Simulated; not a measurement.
# The first electron to leave I⁸⁺

I⁸⁺ stands in [Kr] 4d9. From which sub-shell is an electron easiest to take? Each removal is a run of its own. The parent's configuration is the lowest that an earlier search found at this level.

The numbers are computed with a radial shooting solver on a logarithmic mesh, Libxc functionals (scalar-relativistic Kohn-Sham, PBE, spin-polarised, spherical densities, finite nucleus; open shells are filled with parallel spins first), except any that are marked as measured or tabulated.

1 further run of the same task is left out (set aside as unsound or not needed).

## 1. What is computed

```
element            : iodine (Z = 53)
charge             : +8
electrons          : 45
configuration      : [Kr] 4d9
nuclear rms radius : 4.75 fm
```

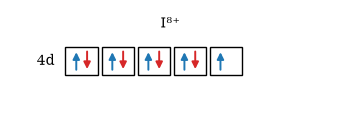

The shells outside the core, filled by Hund's rule for the drawing.

In the logs a row gives level, spin channel, occupation and eigenvalue; Etot, Ekin, Encl (electron-nucleus), Eh (Hartree) and Exc are energies, all in hartree; err is the last residual, it the number of iterations.

## 2. The parent, I⁸⁺

From an earlier run at this level the parent has E = -7099.095097 hartree and these outer levels (eV):

```tsv
level	occupation	energy (eV)
3d up	5	-725.92
3d down	5	-725.61
4s up	1	-296.71
4s down	1	-295.59
4p up	3	-242.99
4p down	3	-241.87
4d up	5	-163.75
4d down	4	-162.67
```

## 3. Remove 4d: [Kr] 4d8

Settings of this run:

```text
Z 53
configuration [Kr] 4d8
relativity scalar-relativistic
functional pbe,pbe
spin polarised
nucleus finite rms 4.75 fm
c 137.035999084
```

What it wrote:

```text
1s      1   1.0000       -1217.65092717
2s      1   1.0000        -192.82676327
2p      1   3.0000        -173.64669160
3s      1   1.0000         -43.24802343
3p      1   3.0000         -37.03280321
3d      1   5.0000         -27.73734826
4s      1   1.0000         -11.86982429
4p      1   3.0000          -9.87825718
4d      1   5.0000          -6.93012064
1s      2   1.0000       -1217.65074808
2s      2   1.0000        -192.79851068
2p      2   3.0000        -173.62491363
3s      2   1.0000         -43.23462940
3p      2   3.0000         -37.01743325
3d      2   5.0000         -27.71309645
4s      2   1.0000         -11.78232294
4p      2   3.0000          -9.79088897
4d      2   3.0000          -6.84567081
Etot -7092.687083094853
Ekin 7445.647051814321
Encl -16922.16040754736
Eh 2559.9699207577714
Exc -176.1436481195866
err 1.9323083392820763e-09
it 15
```

E − E(parent) = 174.37 eV.

## 4. Remove 4p: [Ar] 3d10 4s2 4p5 4d9

Settings, as their differences from step 3:

```diff
@@ -1,3 +1,3 @@
 Z 53
-configuration [Kr] 4d8
+configuration [Ar] 3d10 4s2 4p5 4d9
 relativity scalar-relativistic
```

What it wrote:

```text
1s      1   1.0000       -1217.80773936
2s      1   1.0000        -192.89916613
2p      1   3.0000        -173.72929724
3s      1   1.0000         -43.32290036
3p      1   3.0000         -37.10842628
3d      1   5.0000         -27.80709037
4s      1   1.0000         -11.91679253
4p      1   3.0000          -9.92152125
4d      1   5.0000          -6.96604020
1s      2   1.0000       -1217.79448612
2s      2   1.0000        -192.87730007
2p      2   3.0000        -173.70614794
3s      2   1.0000         -43.30428235
3p      2   3.0000         -37.08711241
3d      2   5.0000         -27.78120747
4s      2   1.0000         -11.82106946
4p      2   2.0000          -9.82800342
4d      2   4.0000          -6.87982040
Etot -7089.742985787491
Ekin 7442.4734780367335
Encl -16913.330532291155
Eh 2557.10763099426
Exc -175.99356252732917
err 2.004112380735378e-09
it 15
```

E − E(parent) = 254.48 eV.

## 5. Remove 4s: [Ar] 3d10 4s1 4p6 4d9

Settings of this run:

```text
Z 53
configuration [Ar] 3d10 4s1 4p6 4d9
relativity scalar-relativistic
functional pbe,pbe
spin polarised
nucleus finite rms 4.75 fm
c 137.035999084
```

What it wrote:

```text
1s      1   1.0000       -1217.84039786
2s      1   1.0000        -192.93735016
2p      1   3.0000        -173.76259706
3s      1   1.0000         -43.36606054
3p      1   3.0000         -37.15061979
3d      1   5.0000         -27.84958528
4s      1   1.0000         -11.94060424
4p      1   3.0000          -9.94267907
4d      1   5.0000          -6.98358554
1s      2   1.0000       -1217.82457662
2s      2   1.0000        -192.91162818
2p      2   3.0000        -173.74002118
3s      2   1.0000         -43.34420504
3p      2   3.0000         -37.12721588
3d      2   5.0000         -27.82184588
4s      2   0.0000         -11.84070275
4p      2   3.0000          -9.84687280
4d      2   4.0000          -6.89711209
Etot -7087.749357390694
Ekin 7439.988552366948
Encl -16907.513351926413
Eh 2555.706951608606
Exc -175.93150943983414
err 5.617942169064761e-09
it 15
```

E − E(parent) = 308.73 eV.

## 6. Remove 3d: [Ar] 3d9 4s2 4p6 4d9

Settings of this run:

```text
Z 53
configuration [Ar] 3d9 4s2 4p6 4d9
relativity scalar-relativistic
functional pbe,pbe
spin polarised
nucleus finite rms 4.75 fm
c 137.035999084
```

What it wrote:

```text
1s      1   1.0000       -1219.15532032
2s      1   1.0000        -194.39241588
2p      1   3.0000        -175.21253703
3s      1   1.0000         -44.27090012
3p      1   3.0000         -38.06349183
3d      1   5.0000         -28.87235608
4s      1   1.0000         -12.08359709
4p      1   3.0000         -10.06735235
4d      1   5.0000          -7.08678749
1s      2   1.0000       -1219.15429441
2s      2   1.0000        -194.29029879
2p      2   3.0000        -175.13462222
3s      2   1.0000         -44.16118125
3p      2   3.0000         -37.95158490
3d      2   4.0000         -28.73809638
4s      2   1.0000         -12.02477240
4p      2   3.0000         -10.01039241
4d      2   4.0000          -7.03254564
Etot -7071.419690638041
Ekin 7424.602356008711
Encl -16844.361752164754
Eh 2522.9335468866057
Exc -174.5938413686033
err 1.859719294226062e-09
it 15
```

E − E(parent) = 753.09 eV.

## 7. What came out

```tsv
case	final configuration	Δ-SCF (eV)	−ε of the level emptied (eV)
remove 4d	[Kr] 4d8	174.37	162.67
remove 4p	[Ar] 3d10 4s2 4p5 4d9	254.48	241.87
remove 4s	[Ar] 3d10 4s1 4p6 4d9	308.73	295.59
remove 3d	[Ar] 3d9 4s2 4p6 4d9	753.09	725.61
```

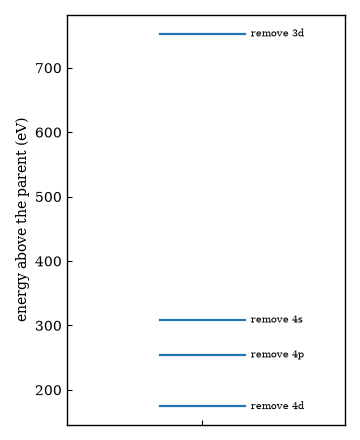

Cost of each removal (blue) and rearrangement (red).

In words: The 4d electron leaves first, at 174.37 eV; the next cheapest, 4p, costs 254.48 eV. 4d is also the highest occupied level of the parent. NIST lists 171 eV (theoretical), between the same two configurations. Open shells are spherical and high-spin; term and fine-structure splittings are not resolved. Spin-orbit splitting is averaged out at the scalar-relativistic level.

Cost: 5 timed runs behind this took 0.17 s of wall time each, on one thread (processor not recorded).
